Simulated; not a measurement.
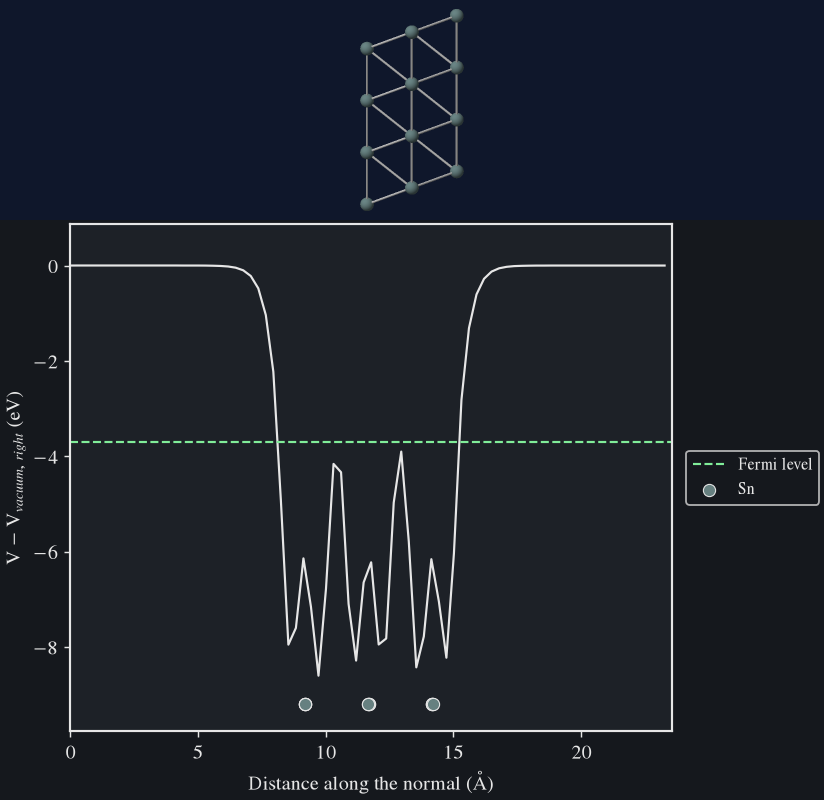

Write a caption with the findings.

Plane-averaged electrostatic potential energy of an electron across the slab; circles at the bottom mark the heights of the atoms. The structure is drawn too. System: a (101) slab cut from Sn (I4/mmm), 12 atoms in the cell, the slab at its places in the relaxed adsorbed structure. Computed with an electronic-structure code: DFT PBE, scalar-relativistic, plane waves, PAW, no spin polarisation, 3×3×1 k mesh.

The work function is 3.70 eV, the same on both faces. The two vacuum levels agree, so the slab has no net dipole along its normal. The outermost atoms are 5.0 Å apart, which leaves 18.6 Å of vacuum in a cell 23.6 Å high.

Timing: the PBE single point behind this (12 atoms in its input) took 12 s on 4 threads of Intel Xeon Platinum 8259CL (Skylake/Cascade Lake), with a peak memory of 2 GiB. The host was shared with other jobs. The program was a development build.
